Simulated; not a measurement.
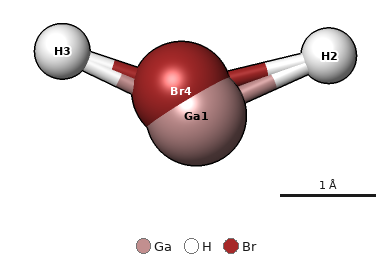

The structure as given in the input (ball-and-stick view, seen at a tilt; atoms are numbered from 1 in the order of the input). Sticks mark near contacts.

Run report: GaH₂Br (charge +1), single-point calculation

GaH₂Br, charge +1, multiplicity 2, computed with UKS r2SCAN50-d3bjatm/def2-SVPD.

Some settings of this run were made unusual or wrong on purpose. The geometry comes from this level: PBE-D4/def2-TZVP. Figures and captions count atoms from 1; the log counts them from 0 in places.

Input file:
```yaml
crystal:
  periodic: [false, false, false]
  atoms:
    - {symbol: Ga, position_ang: [0.126523, 0.211478, -0.001060]}
    - {symbol: H, position_ang: [1.684222, 0.052148, 0.012877]}
    - {symbol: H, position_ang: [-0.750466, 1.508595, -0.020697]}
    - {symbol: Br, position_ang: [0.126523, 0.511478, -0.001060]}
basis:
  gaussian: {orbitals: def2-SVPD, nuclear_model: gaussian}
total_charge: 1
magnetization: {spin_polarized: true, initial_magnetization: 1}
hamiltonian: {xc: {name: r2SCAN50}, dispersion: d3bjatm}
output: {forces: true}
```

Hardware: 4 threads of Arm Neoverse V2, 23 GiB of memory available, shared host.

Launched with:
```bash
dft run in.yaml --threads 4 --pin off --events-out ev --progress --plain --max-ram 3916MiB
```

What the program printed:
```
Functional definition: r2SCAN50
  name "r2SCAN50"
  cite "Bursch, Neugebauer, Ehlert & Grimme, J. Chem. Phys. 156, 134105 (2022) doi:10.1063/5.0086040"
  cite "Furness, Kaplan, Ning, Perdew & Sun, J. Phys. Chem. Lett. 11, 8208 (2020) doi:10.1021/acs.jpclett.0c02405"
  cite "Furness, Kaplan, Ning, Perdew & Sun, J. Phys. Chem. Lett. 11, 9248 (2020) doi:10.1021/acs.jpclett.0c03077"
  parent r2scan
  parameter a = 0.5
  parameter k0 = 0.174
  parameter k1 = 0.065
  parameter a1 = 4.9479
  exchange = (1 - a)*r2scan_x(k0 = k0, k1 = k1, a1 = a1) + a*exact_x
  correlation = r2scan_c
946 factors; integrals over basis functions are off by at most 1.3e-3 eV
mean field evaluation 1: about -114441.9678 eV, gradient 8.9e1 eV
mean field evaluation 2: about -114449.8465 eV, gradient 2.2e1 eV
mean field evaluation 4: about -114451.3406 eV, gradient 2.4e0 eV
mean field evaluation 8: about -114451.4433 eV, gradient 1.6e0 eV
mean field evaluation 16: about -114453.8089 eV, gradient 7.4e-5 eV
mean field evaluation 32: about -114453.8089 eV, gradient 8.5e-3 eV
mean field evaluation 64: about -114452.4471 eV, gradient 8.5e0 eV
a density is far from that of the atoms, so the factors are made again for it
1035 factors; integrals over basis functions are off by at most 2.7e-4 eV
mean field -114453.80955918 eV, -4206.0999217215 hartree, gradient 4.0e-5 eV, S^2 1.425636; 0 other end points of the search recorded, 0 dependent functions left out
the calculation of the forces begins
reference -114453.80961331 eV, -4206.0999237105 hartree; 34, 33 occupied and 61, 62 virtual orbitals, 1035 factors
Total energy: -114453.83241575 eV, -4206.1007616850 hartree
Atom 0 at     0.126523     0.211478    -0.001060 Å, force    24.893955 -67938.404587     0.394390 eV/Å
Atom 1 at     1.684222     0.052148     0.012877 Å, force     4.545855    -2.670144     0.024618 eV/Å
Atom 2 at    -0.750466     1.508595    -0.020697 Å, force     1.801066     4.106193     0.011813 eV/Å
Atom 3 at     0.126523     0.511478    -0.001060 Å, force   -31.240876 67936.968538    -0.430821 eV/Å
Dipole moment:    -0.081797     0.450825    -0.003117 e Å
```

Outcome:

- outcome: converged
- total energy: −114453.8324 eV
- mean-field energy: −114453.8096 eV
- dispersion energy: −0.0228 eV
- ⟨S²⟩: 1.426
- SCF solution under orbital rotations: stable
- largest force (length of the vector): 67938.409 eV/Å
- wall time: 14 s (CPU time 52 s)
- peak memory: 0.39 GiB

What went wrong:

This input holds a deliberate fault: two atoms are placed far too close. The run converged all the same; its numbers are those of the faulty input and shouldn't be used. ⟨S²⟩ is 1.43 against 0.75 for a pure state: the solution is spin-contaminated.
